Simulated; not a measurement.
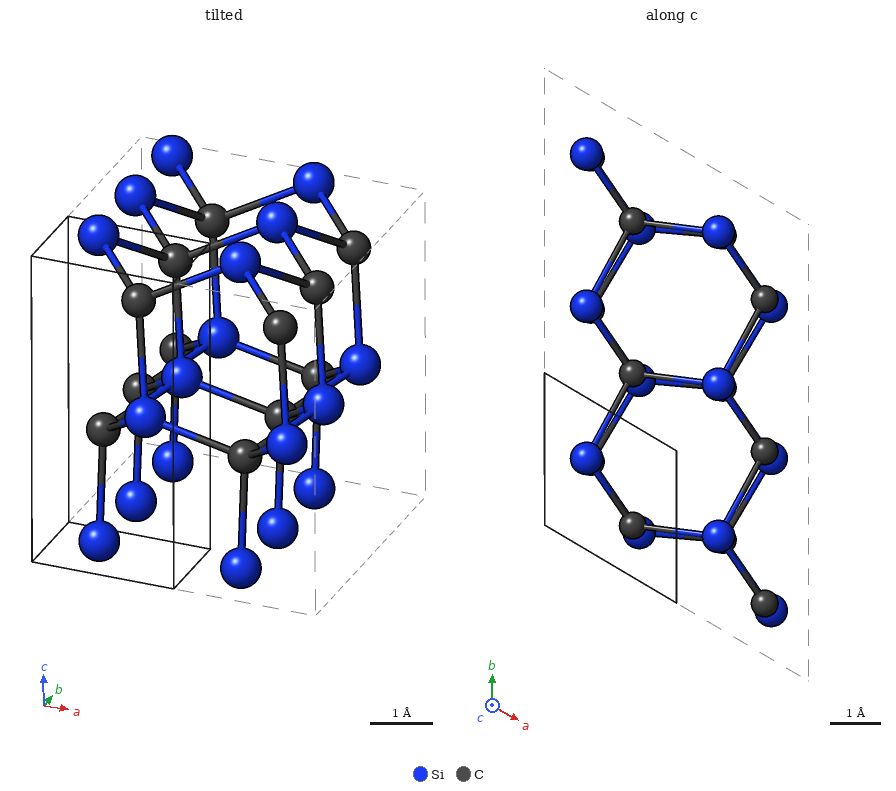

Ball-and-stick representation of a periodic structure, projected slightly off an axis and along the c axis. A 2×3×1 array of cells is drawn; the unit cell has the solid edges.

SiC, a = 3.07 Å, b = 3.04 Å, c = 5.06 Å, α = 90.64°, β = 89.60°, γ = 120.59°.

Theory: DFT PBE, scalar-relativistic, plane waves, PAW. Numerical settings: a basis cut at 420 eV, the zone sampled with 12×12×6 points, Gaussian smearing of 0.05 eV, no spin polarisation.

Question: Is the electronic structure metallic or gapped?

Answer: A semiconductor at this level, with a gap of 1.16 eV on the k-mesh (the true edges may lie between mesh points, so the gap can be somewhat smaller).

Question: Which way would the volume go on relaxing?

Answer: The computed pressure is 10.6 GPa (compressed: it would expand). The stress isn't hydrostatic: its largest component is 21.5 GPa.

The initial geometry was a structure as deposited in the Crystallography Open Database. The cell was then strained or its atoms displaced on purpose. It was the input of a calculation with the program.

At this level of theory the run's own cell isn't at rest (compressed, at 11 GPa and forces up to 3.4 eV/Å), so its distances can differ from those at equilibrium, the more so the softer the solid.

Run time: the PBE single point behind this (4 atoms in its input) needed 13 s on one thread of Intel Xeon Platinum 8488C (Sapphire Rapids), with a peak memory of 0.59 GiB. Launch command: `dft run input.yaml --threads 1 --pin off --max-ram 2560MiB --backend cpu --events-out ev --progress --plain --runs-dir out`. The host was shared, so the time is rough. The program was a development build.
